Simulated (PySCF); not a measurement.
# TiF4: electronic structure in real space

Aim: take TiF4 and see where an electron leaves and enters, localise its valence orbitals, measure its response to a uniform field, analyse its density (charges, bond critical points, surface potential) and pull one bond apart with RHF, UHF and CASSCF.

Program: PySCF 2.14.0. Level of theory: levels as typed in each script, gas phase, geometry from GFN2-xTB. These are calculated values, not measurements.

## 1. Where the work starts

SMILES `F[Ti](F)(F)F`, 5 atoms, charge 0, spin multiplicity 1.

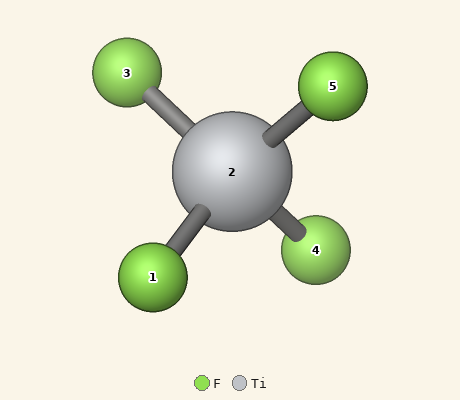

The geometry (fluorine green, titanium light grey); atoms are numbered from 1 in the order of the file.

As a file:

```xyz
5

F     0.9774   -0.8138   -1.1160
Ti   -0.0002    0.0000   -0.0001
F     0.9774    0.8138    1.1160
F    -0.9772   -1.1165    0.8135
F    -0.9772    1.1165   -0.8134
```

## 2. Removing and adding an electron (B3LYP/def2-svpd)

input.py

```python
import numpy as np
from pyscf import gto, scf, dft
from pyscf.scf import atom_ks, atom_hf
from scipy.linalg import block_diag

def solve(mol, dm0=None, hcore=None):
    mf = (dft.UKS if mol.spin else dft.RKS)(mol, xc='b3lyp')
    mf.grids.level = 3
    mf = mf.density_fit(auxbasis='def2-universal-jkfit')
    mf.conv_tol, mf.max_cycle = 1e-8, 80
    if hcore is not None:
        mf.get_hcore = lambda *args: hcore
    mf.kernel(dm0)
    if not mf.converged:
        mf = mf.newton().run(mf.mo_coeff, mf.mo_occ, max_cycle=30)
    assert mf.converged, 'SCF not converged'
    return mf

mol = gto.M(atom='''
F      0.97741    -0.81381    -1.11596
Ti    -0.00019     0.00001    -0.00008
F      0.97743     0.81380     1.11604
F     -0.97717    -1.11651     0.81350
F     -0.97720     1.11649    -0.81338
''', basis='def2-svpd', charge=0, spin=0, verbose=4)
mf = solve(mol)
out = dict(e0=mf.e_tot, dm0=mf.make_rdm1(), c=mf.mo_coeff, occ=mf.mo_occ, eps=mf.mo_energy)
for name, dq, spin in [('cation', 1, 1), ('anion', -1, 1)]:
    ion = mol.copy().set(charge=mol.charge + dq, spin=spin).build()
    mi = solve(ion)
    if spin and dq > 0 and mol.nao < 130:
        c, _, stable, _ = mi.stability(return_status=True)
        if not stable:
            mi = solve(ion, mi.make_rdm1(c, mi.mo_occ))
    print(name, 'vertical energy change / eV', (mi.e_tot - mf.e_tot) * 27.211386)
    out.update({'e_' + name: mi.e_tot, 'dm_' + name: mi.make_rdm1(), 's2_' + name: mi.spin_square()[0], 'eps_' + name: mi.mo_energy, 'occ_' + name: mi.mo_occ})
# spherically averaged free atoms, for the promolecule
atm = atom_ks.get_atm_nrks(mol, xc='b3lyp')
pro = block_diag(*[(atm[a[0]][2] * atm[a[0]][3]) @ atm[a[0]][2].T for a in mol._atom])
np.savez('result.npz', pro=pro, **out)
```

Started as:

```console
OMP_NUM_THREADS=1 python input.py
```

Output:

```text
[ENV] PYSCF_TMPDIR <dir>
[ENV] PYSCF_MAX_MEMORY 1650
[INPUT] verbose = 4
[INPUT] num. atoms = 5
[INPUT] num. electrons = 58
[INPUT] charge = 0
[INPUT] spin (= nelec alpha-beta = 2S) = 0
[INPUT] symmetry False subgroup None
[INPUT] Mole.unit = angstrom
[INPUT] Symbol           X                Y                Z      unit          X                Y                Z       unit  Magmom
[INPUT]  1 F      0.977410000000  -0.813810000000  -1.115960000000 AA    1.847037211411  -1.537878017432  -2.108858765970 Bohr   0.0
[INPUT]  2 Ti    -0.000190000000   0.000010000000  -0.000080000000 AA   -0.000359047964   0.000018897261  -0.000151178090 Bohr   0.0
[INPUT]  3 F      0.977430000000   0.813800000000   1.116040000000 AA    1.847075005934   1.537859120171   2.109009944060 Bohr   0.0
[INPUT]  4 F     -0.977170000000  -1.116510000000   0.813500000000 AA   -1.846583677141  -2.109898115338   1.537292202334 Bohr   0.0
[INPUT]  5 F     -0.977200000000   1.116490000000  -0.813380000000 AA   -1.846640368925   2.109860320816  -1.537065435199 Bohr   0.0

nuclear repulsion = 340.764187987407
number of shells = 48
number of NR pGTOs = 208
number of NR cGTOs = 126
basis = def2-svpd
ecp = {}

******** <class 'pyscf.df.df_jk.DFRKS'> ********
method = DFRKS
initial guess = minao
damping factor = 0
level_shift factor = 0
DIIS = <class 'pyscf.scf.diis.CDIIS'>
diis_start_cycle = 1
diis_space = 8
diis_damp = 0
SCF conv_tol = 1e-08
SCF conv_tol_grad = None
SCF max_cycles = 80
direct_scf = False
XC library pyscf.dft.libxc version 7.0.0
    S. Lehtola, C. Steigemann, M. J.T. Oliveira, and M. A.L. Marques.,  SoftwareX 7, 1–5 (2018)
XC functionals = b3lyp
    P. J. Stephens, F. J. Devlin, C. F. Chabalowski, and M. J. Frisch.,  J. Phys. Chem. 98, 11623 (1994)
radial grids:
    Treutler-Ahlrichs [JCP 102, 346 (1995); DOI:10.1063/1.469408] (M4) radial grids

becke partition: Becke, JCP 88, 2547 (1988); DOI:10.1063/1.454033
pruning grids: <function nwchem_prune at 0x7a9e4579f600>
grids dens level: 3
symmetrized grids: False
atomic radii adjust function: <function treutler_atomic_radii_adjust at 0x7a9e4579fba0>
small_rho_cutoff = 0
Set gradient conv threshold to 0.0001
Initial guess from minao.
tot grids = 77952
******** <class 'pyscf.df.df.DF'> ********
auxbasis = def2-universal-jkfit
init E= -1248.62427927539
[... the frontier-level lines of each cycle are left out ...]
cycle= 1 E= -1248.43200836849  delta_E= 0.192  |g|= 1.32  |ddm|= 2.88
cycle= 2 E= -1241.67191458512  delta_E= 6.76  |g|=    7  |ddm|= 3.34
cycle= 3 E= -1248.68348260743  delta_E= -7.01  |g|= 0.714  |ddm|= 2.51
cycle= 4 E= -1248.75057065491  delta_E= -0.0671  |g|= 0.209  |ddm|= 0.379
cycle= 5 E= -1248.75963578977  delta_E= -0.00907  |g|= 0.0264  |ddm|= 0.126
cycle= 6 E= -1248.75976121341  delta_E= -0.000125  |g|= 0.00408  |ddm|= 0.0141
cycle= 7 E= -1248.75976309956  delta_E= -1.89e-06  |g|= 0.00245  |ddm|= 0.00294
cycle= 8 E= -1248.75976413173  delta_E= -1.03e-06  |g|= 0.000148  |ddm|= 0.00139
cycle= 9 E= -1248.75976413623  delta_E= -4.49e-09  |g|= 1.55e-05  |ddm|= 0.000106
Extra cycle  E= -1248.75976413598  delta_E= 2.45e-10  |g|= 4e-05  |ddm|= 2.94e-05
converged SCF energy = -1248.75976413598

******** <class 'pyscf.df.df_jk.DFUKS'> ********
method = DFUKS
initial guess = minao
damping factor = 0
level_shift factor = 0
DIIS = <class 'pyscf.scf.diis.CDIIS'>
diis_start_cycle = 1
diis_space = 8
diis_damp = 0
SCF conv_tol = 1e-08
SCF conv_tol_grad = None
SCF max_cycles = 80
direct_scf = False
number electrons alpha = 29  beta = 28
XC library pyscf.dft.libxc version 7.0.0
    S. Lehtola, C. Steigemann, M. J.T. Oliveira, and M. A.L. Marques.,  SoftwareX 7, 1–5 (2018)
XC functionals = b3lyp
    P. J. Stephens, F. J. Devlin, C. F. Chabalowski, and M. J. Frisch.,  J. Phys. Chem. 98, 11623 (1994)
radial grids:
    Treutler-Ahlrichs [JCP 102, 346 (1995); DOI:10.1063/1.469408] (M4) radial grids

becke partition: Becke, JCP 88, 2547 (1988); DOI:10.1063/1.454033
pruning grids: <function nwchem_prune at 0x7a9e4579f600>
grids dens level: 3
symmetrized grids: False
atomic radii adjust function: <function treutler_atomic_radii_adjust at 0x7a9e4579fba0>
small_rho_cutoff = 0
Set gradient conv threshold to 0.0001
tot grids = 77952
******** <class 'pyscf.df.df.DF'> ********
auxbasis = def2-universal-jkfit
init E= -1248.62427927539



cycle= 1 E= -1247.9618126624  delta_E= 0.662  |g|= 0.731  |ddm|=  2.1
cycle= 2 E= -1238.14163306052  delta_E= 9.82  |g|= 5.73  |ddm|=  2.6
cycle= 3 E= -1247.90966243367  delta_E= -9.77  |g|= 0.931  |ddm|=  2.1
cycle= 4 E= -1247.79781450212  delta_E= 0.112  |g|= 0.987  |ddm|= 0.99
cycle= 5 E= -1248.1492140996  delta_E= -0.351  |g|= 0.369  |ddm|= 0.796
cycle= 6 E= -1248.19669619415  delta_E= -0.0475  |g|= 0.133  |ddm|= 0.339
cycle= 7 E= -1248.20089803362  delta_E= -0.0042  |g|= 0.0847  |ddm|= 0.118
cycle= 8 E= -1248.20331276617  delta_E= -0.00241  |g|= 0.0343  |ddm|= 0.0758
cycle= 9 E= -1248.20378533986  delta_E= -0.000473  |g|= 0.00883  |ddm|= 0.0259
...
cycle= 7 E= -1248.76317668068  delta_E= -1.27e-05  |g|= 0.00406  |ddm|= 0.038
cycle= 8 E= -1248.76318590448  delta_E= -9.22e-06  |g|= 0.00327  |ddm|= 0.0564
cycle= 9 E= -1248.76319430047  delta_E= -8.4e-06  |g|= 0.0023  |ddm|= 0.0531
cycle= 10 E= -1248.76320739946  delta_E= -1.31e-05  |g|= 0.000614  |ddm|= 0.093
cycle= 11 E= -1248.76321217787  delta_E= -4.78e-06  |g|= 0.00062  |ddm|= 0.0224
cycle= 12 E= -1248.76321495124  delta_E= -2.77e-06  |g|= 0.000654  |ddm|= 0.00922
cycle= 13 E= -1248.76323042072  delta_E= -1.55e-05  |g|= 0.000642  |ddm|= 0.0561
cycle= 14 E= -1248.76328221451  delta_E= -5.18e-05  |g|= 0.00319  |ddm|= 0.327
cycle= 15 E= -1248.76328183339  delta_E= 3.81e-07  |g|= 0.00327  |ddm|= 0.0101
cycle= 16 E= -1248.76326871935  delta_E= 1.31e-05  |g|= 0.000865  |ddm|= 0.158
cycle= 17 E= -1248.7632279107  delta_E= 4.08e-05  |g|= 0.0112  |ddm|= 0.747
cycle= 18 E= -1248.76328327824  delta_E= -5.54e-05  |g|= 0.00681  |ddm|= 0.298
cycle= 19 E= -1248.76327093129  delta_E= 1.23e-05  |g|= 0.0054  |ddm|= 0.701
cycle= 20 E= -1248.76331077226  delta_E= -3.98e-05  |g|= 0.0027  |ddm|= 0.539
cycle= 21 E= -1248.76331365634  delta_E= -2.88e-06  |g|= 0.00183  |ddm|= 0.0547
cycle= 22 E= -1248.76331566471  delta_E= -2.01e-06  |g|= 0.000807  |ddm|= 0.0638
cycle= 23 E= -1248.76331605118  delta_E= -3.86e-07  |g|= 0.000377  |ddm|= 0.0298
cycle= 24 E= -1248.76331613903  delta_E= -8.79e-08  |g|= 0.000183  |ddm|= 0.0129
cycle= 25 E= -1248.76331616993  delta_E= -3.09e-08  |g|= 3.56e-05  |ddm|= 0.0152
cycle= 26 E= -1248.76331616935  delta_E= 5.77e-10  |g|= 1.37e-05  |ddm|= 0.00155
Extra cycle  E= -1248.76331616861  delta_E= 7.48e-10  |g|= 4.35e-05  |ddm|= 0.00139
converged SCF energy = -1248.76331616861  <S^2> = 0.75166584  2S+1 = 2.0016651
anion vertical energy change / eV -0.09665573087001836
Spherically averaged atomic KS for {'Ti', 'F'}

******** <class 'pyscf.scf.atom_ks.AtomSphAverageRKS'> ********
method = AtomSphAverageRKS
initial guess = vsap
damping factor = 0
level_shift factor = 0
diis_start_cycle = 1
diis_space = 12
SCF conv_tol = 1e-09
SCF conv_tol_grad = None
SCF max_cycles = 50
direct_scf = True
direct_scf_tol = 1e-13
XC library pyscf.dft.libxc version 7.0.0
    S. Lehtola, C. Steigemann, M. J.T. Oliveira, and M. A.L. Marques.,  SoftwareX 7, 1–5 (2018)
XC functionals = b3lyp
    P. J. Stephens, F. J. Devlin, C. F. Chabalowski, and M. J. Frisch.,  J. Phys. Chem. 98, 11623 (1994)
radial grids:
    Treutler-Ahlrichs [JCP 102, 346 (1995); DOI:10.1063/1.469408] (M4) radial grids

becke partition: Becke, JCP 88, 2547 (1988); DOI:10.1063/1.454033
pruning grids: <function nwchem_prune at 0x7a9e4579f600>
grids dens level: 3
symmetrized grids: False
atomic radii adjust function: <function treutler_atomic_radii_adjust at 0x7a9e4579fba0>
User specified grid scheme (100, 434)
small_rho_cutoff = 0
Set gradient conv threshold to 3.16228e-05
tot grids = 25232
init E= 241.203231848917
cycle= 1 E= 241.202967909224  delta_E= -0.000264  |g|=    0  |ddm|= 0.201
cycle= 2 E= 241.204266564054  delta_E= 0.0013  |g|=    0  |ddm|= 0.193
cycle= 3 E= 241.197436635283  delta_E= -0.00683  |g|=    0  |ddm|= 0.0966
cycle= 4 E= 241.197438994053  delta_E= 2.36e-06  |g|=    0  |ddm|= 0.00951
cycle= 5 E= 241.197423090496  delta_E= -1.59e-05  |g|=    0  |ddm|= 0.00474
cycle= 6 E= 241.197423094714  delta_E= 4.22e-09  |g|=    0  |ddm|= 0.000397
cycle= 7 E= 241.197423066739  delta_E= -2.8e-08  |g|=    0  |ddm|= 0.000216
cycle= 8 E= 241.197423066754  delta_E= 1.53e-11  |g|=    0  |ddm|= 1.95e-05
Extra cycle  E= 241.197423066766  delta_E= 1.24e-11  |g|=    0  |ddm|= 2.16e-05
Atomic HF for atom  F  converged. SCF energy = 241.197423066766

******** <class 'pyscf.scf.atom_ks.AtomSphAverageRKS'> ********
method = AtomSphAverageRKS
initial guess = vsap
damping factor = 0
level_shift factor = 0
diis_start_cycle = 1
diis_space = 12
SCF conv_tol = 1e-09
SCF conv_tol_grad = None
SCF max_cycles = 50
direct_scf = True
direct_scf_tol = 1e-13
XC library pyscf.dft.libxc version 7.0.0
    S. Lehtola, C. Steigemann, M. J.T. Oliveira, and M. A.L. Marques.,  SoftwareX 7, 1–5 (2018)
XC functionals = b3lyp
    P. J. Stephens, F. J. Devlin, C. F. Chabalowski, and M. J. Frisch.,  J. Phys. Chem. 98, 11623 (1994)
radial grids:
    Treutler-Ahlrichs [JCP 102, 346 (1995); DOI:10.1063/1.469408] (M4) radial grids

becke partition: Becke, JCP 88, 2547 (1988); DOI:10.1063/1.454033
pruning grids: <function nwchem_prune at 0x7a9e4579f600>
grids dens level: 3
symmetrized grids: False
atomic radii adjust function: <function treutler_atomic_radii_adjust at 0x7a9e4579fba0>
User specified grid scheme (100, 434)
small_rho_cutoff = 0
Set gradient conv threshold to 3.16228e-05
tot grids = 23144
init E= -508.343571796507
cycle= 1 E= -508.3501263164  delta_E= -0.00655  |g|=    0  |ddm|= 1.12
cycle= 2 E= -508.35117190889  delta_E= -0.00105  |g|=    0  |ddm|= 0.249
cycle= 3 E= -508.351883282751  delta_E= -0.000711  |g|=    0  |ddm|= 0.131
cycle= 4 E= -508.351916661987  delta_E= -3.34e-05  |g|=    0  |ddm|= 0.0467
cycle= 5 E= -508.351938886913  delta_E= -2.22e-05  |g|=    0  |ddm|= 0.0232
cycle= 6 E= -508.351939935055  delta_E= -1.05e-06  |g|=    0  |ddm|= 0.00824
cycle= 7 E= -508.351940629511  delta_E= -6.94e-07  |g|=    0  |ddm|= 0.00411
cycle= 8 E= -508.351940662384  delta_E= -3.29e-08  |g|=    0  |ddm|= 0.00146
cycle= 9 E= -508.351940684144  delta_E= -2.18e-08  |g|=    0  |ddm|= 0.000729
cycle= 10 E= -508.351940685175  delta_E= -1.03e-09  |g|=    0  |ddm|= 0.000258
cycle= 11 E= -508.351940685895  delta_E= -7.2e-10  |g|=    0  |ddm|= 8.55e-05
Extra cycle  E= -508.351940685905  delta_E= -1.03e-11  |g|=    0  |ddm|= 2.59e-05
Atomic HF for atom  Ti  converged. SCF energy = -508.351940685905
```

Run time: 5.2 min. Hardware: 1 thread of Intel Xeon Platinum 8259CL at 2.50GHz (Skylake/Cascade Lake), shared host; peak memory 0.6 GiB.

The free atoms at the end serve only for the promolecule density; their printed energies are not used.

## 3. Localised orbitals (B3LYP/def2-svp)

input.py

```python
import numpy as np
from pyscf import gto, scf, dft, lo
from pyscf.data.elements import chemcore

def solve(mol, dm0=None, hcore=None):
    mf = (dft.UKS if mol.spin else dft.RKS)(mol, xc='b3lyp')
    mf.grids.level = 3
    mf = mf.density_fit(auxbasis='def2-universal-jkfit')
    mf.conv_tol, mf.max_cycle = 1e-8, 80
    if hcore is not None:
        mf.get_hcore = lambda *args: hcore
    mf.kernel(dm0)
    if not mf.converged:
        mf = mf.newton().run(mf.mo_coeff, mf.mo_occ, max_cycle=30)
    assert mf.converged, 'SCF not converged'
    return mf

mol = gto.M(atom='''
F      0.97741    -0.81381    -1.11596
Ti    -0.00019     0.00001    -0.00008
F      0.97743     0.81380     1.11604
F     -0.97717    -1.11651     0.81350
F     -0.97720     1.11649    -0.81338
''', basis='def2-svp', charge=0, spin=0, verbose=4)
mf = solve(mol)
occ_all = mf.mo_coeff[:, mf.mo_occ > 0]
occ = occ_all[:, chemcore(mol):]
loc = lo.ibo.ibo(mol, occ, iaos=lo.iao.iao(mol, occ_all))
fock, s = mf.get_fock(), mf.get_ovlp()
ortho = lo.orth_ao(mol, 'meta_lowdin')
ortho = lo.vec_lowdin(lo.iao.iao(mol, occ_all), s)
labels = lo.iao.reference_mol(mol).ao_labels(fmt=None)
vir = lo.vvo.livvo(mol, occ_all, mf.mo_coeff[:, mf.mo_occ == 0])
both = np.hstack([loc, vir])
p = (ortho.T @ s @ both) ** 2
pop = np.array([p[[l[0] == a for l in labels]].sum(0) for a in range(mol.natm)])
spd = np.array([[p[[l[0] == a and l[2][-1] == k for l in labels]].sum(0) for k in 'spd'] for a in range(mol.natm)])
eps = np.einsum('pi,pq,qi->i', both, fock, both)
for i in np.argsort(eps):
    top = np.argsort(-pop[:, i])[:3]
    print('%3d %s %9.4f Eh ' % (i + 1, 'occ' if i < loc.shape[1] else 'vir', eps[i]), '  '.join('%s%d %.3f' % (mol.atom_symbol(a), a + 1, pop[a, i]) for a in top))
np.savez('result.npz', c=both, nocc=loc.shape[1], pop=pop, spd=spd, eps=eps, e=mf.e_tot)
```

Started as:

```console
OMP_NUM_THREADS=1 python input.py
```

Output:

```text
[ENV] PYSCF_TMPDIR <dir>
[ENV] PYSCF_MAX_MEMORY 1650
[INPUT] verbose = 4
[INPUT] num. atoms = 5
[INPUT] num. electrons = 58
[INPUT] charge = 0
[INPUT] spin (= nelec alpha-beta = 2S) = 0
[INPUT] symmetry False subgroup None
[INPUT] Mole.unit = angstrom
[INPUT] Symbol           X                Y                Z      unit          X                Y                Z       unit  Magmom
[INPUT]  1 F      0.977410000000  -0.813810000000  -1.115960000000 AA    1.847037211411  -1.537878017432  -2.108858765970 Bohr   0.0
[INPUT]  2 Ti    -0.000190000000   0.000010000000  -0.000080000000 AA   -0.000359047964   0.000018897261  -0.000151178090 Bohr   0.0
[INPUT]  3 F      0.977430000000   0.813800000000   1.116040000000 AA    1.847075005934   1.537859120171   2.109009944060 Bohr   0.0
[INPUT]  4 F     -0.977170000000  -1.116510000000   0.813500000000 AA   -1.846583677141  -2.109898115338   1.537292202334 Bohr   0.0
[INPUT]  5 F     -0.977200000000   1.116490000000  -0.813380000000 AA   -1.846640368925   2.109860320816  -1.537065435199 Bohr   0.0

nuclear repulsion = 340.764187987407
number of shells = 35
number of NR pGTOs = 169
number of NR cGTOs = 87
basis = def2-svp
ecp = {}

******** <class 'pyscf.df.df_jk.DFRKS'> ********
method = DFRKS
initial guess = minao
damping factor = 0
level_shift factor = 0
DIIS = <class 'pyscf.scf.diis.CDIIS'>
diis_start_cycle = 1
diis_space = 8
diis_damp = 0
SCF conv_tol = 1e-08
SCF conv_tol_grad = None
SCF max_cycles = 80
direct_scf = False
XC library pyscf.dft.libxc version 7.0.0
    S. Lehtola, C. Steigemann, M. J.T. Oliveira, and M. A.L. Marques.,  SoftwareX 7, 1–5 (2018)
XC functionals = b3lyp
    P. J. Stephens, F. J. Devlin, C. F. Chabalowski, and M. J. Frisch.,  J. Phys. Chem. 98, 11623 (1994)
radial grids:
    Treutler-Ahlrichs [JCP 102, 346 (1995); DOI:10.1063/1.469408] (M4) radial grids

becke partition: Becke, JCP 88, 2547 (1988); DOI:10.1063/1.454033
pruning grids: <function nwchem_prune at 0x75ae9ba5b600>
grids dens level: 3
symmetrized grids: False
atomic radii adjust function: <function treutler_atomic_radii_adjust at 0x75ae9ba5bba0>
small_rho_cutoff = 0
Set gradient conv threshold to 0.0001
[... 1 set-up line as earlier in the session ...]
tot grids = 77952
******** <class 'pyscf.df.df.DF'> ********
auxbasis = def2-universal-jkfit
init E= -1248.57232027046
  HOMO = -0.564408083193256  LUMO = -0.120502535716407  gap/eV = 12.07929
cycle= 1 E= -1248.33062874007  delta_E= 0.242  |g|= 1.41  |ddm|= 2.78
  HOMO = -0.303689404532447  LUMO = -0.234040015274866  gap/eV = 1.89526
cycle= 2 E= -1240.37398967755  delta_E= 7.96  |g|= 7.32  |ddm|= 3.59
  HOMO = -0.370637356794821  LUMO = -0.0555295527141915  gap/eV = 8.57452
cycle= 3 E= -1248.63736824449  delta_E= -8.26  |g|= 0.731  |ddm|= 2.75
  HOMO = -0.443841520189509  LUMO = -0.133387172230762  gap/eV = 8.44789
cycle= 4 E= -1248.70495470034  delta_E= -0.0676  |g|= 0.228  |ddm|= 0.362
  HOMO = -0.438067740194401  LUMO = -0.101551955087017  gap/eV = 9.15706
cycle= 5 E= -1248.71576826866  delta_E= -0.0108  |g|= 0.0411  |ddm|= 0.117
  HOMO = -0.438650577767194  LUMO = -0.0977718529794889  gap/eV = 9.27578
cycle= 6 E= -1248.71610448055  delta_E= -0.000336  |g|= 0.00455  |ddm|= 0.0224
  HOMO = -0.438806949603621  LUMO = -0.0976430373040526  gap/eV = 9.28354
cycle= 7 E= -1248.71610700384  delta_E= -2.52e-06  |g|= 0.00252  |ddm|= 0.00365
  HOMO = -0.438866711406965  LUMO = -0.0976111761066477  gap/eV = 9.28604
cycle= 8 E= -1248.71610810007  delta_E= -1.1e-06  |g|= 0.000165  |ddm|= 0.00146
  HOMO = -0.438865716690376  LUMO = -0.0976234992020818  gap/eV = 9.28567
cycle= 9 E= -1248.71610810569  delta_E= -5.61e-09  |g|= 1.93e-05  |ddm|= 9.7e-05
  HOMO = -0.438864293802549  LUMO = -0.0976288259447371  gap/eV = 9.28549
Extra cycle  E= -1248.71610810527  delta_E= 4.2e-10  |g|= 5.13e-05  |ddm|= 3.9e-05
converged SCF energy = -1248.71610810527
 Iterative localization: IB/P4/2x2, 11 iter; Final gradient 2.88e-10
 Iterative localization: IB/P4/2x2, 14 iter; Final gradient 2.86e-09
  1 occ   -2.4370 Eh  Ti2 1.000  F3 0.000  F4 0.000
  4 occ   -1.5659 Eh  Ti2 1.000  F3 0.000  F1 0.000
  2 occ   -1.5659 Eh  Ti2 1.000  F4 0.000  F5 0.000
  3 occ   -1.5659 Eh  Ti2 1.000  F5 0.000  F1 0.000
  6 occ   -0.9183 Eh  F5 0.988  Ti2 0.012  F1 0.000
  5 occ   -0.9182 Eh  F4 0.988  Ti2 0.012  F3 0.000
  7 occ   -0.9182 Eh  F1 0.988  Ti2 0.012  F5 0.000
  8 occ   -0.9182 Eh  F3 0.988  Ti2 0.012  F4 0.000
  9 occ   -0.7662 Eh  F5 0.845  Ti2 0.152  F1 0.001
 14 occ   -0.7661 Eh  F4 0.845  Ti2 0.152  F5 0.001
 10 occ   -0.7660 Eh  F1 0.845  Ti2 0.152  F5 0.001
 11 occ   -0.7659 Eh  F3 0.845  Ti2 0.152  F4 0.001
 13 occ   -0.4647 Eh  F5 0.929  Ti2 0.068  F1 0.002
 12 occ   -0.4647 Eh  F5 0.929  Ti2 0.068  F4 0.002
 17 occ   -0.4647 Eh  F4 0.929  Ti2 0.068  F3 0.002
 15 occ   -0.4647 Eh  F4 0.929  Ti2 0.068  F5 0.002
 20 occ   -0.4647 Eh  F1 0.929  Ti2 0.068  F5 0.002
 18 occ   -0.4646 Eh  F1 0.929  Ti2 0.068  F3 0.002
 19 occ   -0.4646 Eh  F3 0.929  Ti2 0.068  F5 0.002
 16 occ   -0.4646 Eh  F3 0.929  Ti2 0.068  F1 0.002
 22 vir   -0.0855 Eh  Ti2 0.811  F4 0.047  F3 0.047
 26 vir   -0.0854 Eh  Ti2 0.811  F4 0.047  F5 0.047
 25 vir   -0.0177 Eh  Ti2 0.760  F3 0.128  F4 0.060
 23 vir   -0.0176 Eh  Ti2 0.760  F1 0.128  F4 0.060
 24 vir   -0.0176 Eh  Ti2 0.760  F5 0.128  F4 0.060
 21 vir    0.0349 Eh  Ti2 0.894  F4 0.027  F3 0.026
```

It took 7.1 s on 1 thread of Intel Xeon Platinum 8259CL at 2.50GHz (Skylake/Cascade Lake), shared host; peak memory 0.4 GiB.

(Continued in part 2 of 4.)
